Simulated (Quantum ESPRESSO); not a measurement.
# The band structure of SiC

SiC, hexagonal, space group P6₃mc (No. 186); a = 3.074 Å and c = 5.045 Å. These bands were calculated in Quantum ESPRESSO with the PBE functional (a plane-wave cutoff of 1007 eV). Dots are the computed points. Zero is the top of the valence band.

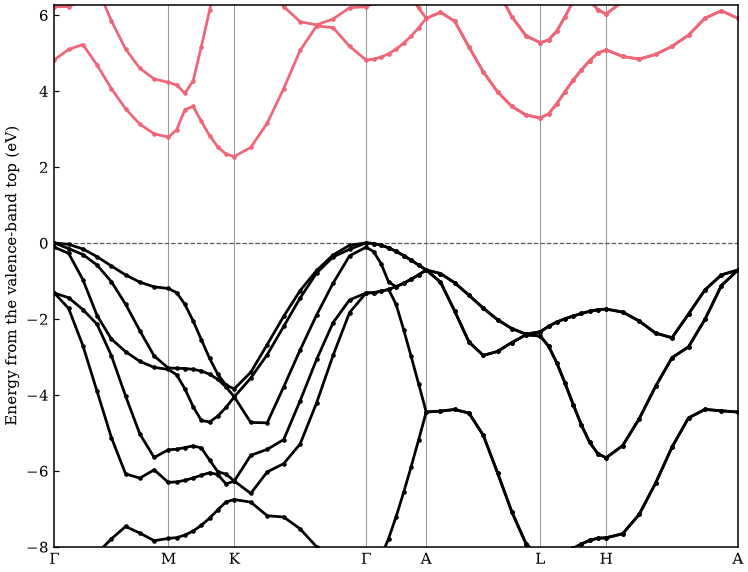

**Where on the path is the highest filled state?** At Γ.

**Where does the lowest empty state lie?** At K.

**Is the gap on this path direct, and how large is it?** Indirect, 2.28 eV; the smallest vertical gap is 3.99 eV.

PBE as a rule gives too small a gap, so the measured one is probably larger.

Wall times in the study that this comes from, which may hold more runs than are used here (Quantum ESPRESSO's pw.x, PBE, SiC, 4 atoms, cutoff 74 Ry), all on 4 MPI ranks of Arm Neoverse V1, shared host:

| run | k-mesh | wall time |
| --- | --- | --- |
| SCF | 6×6×4 | 5.1 s |
| bands at fixed density | – | 4.6 s |

Each time is that of one step. Some steps read the files of earlier runs, which need not all be listed here.

[This study's Quantum ESPRESSO runs used version 7.5.]
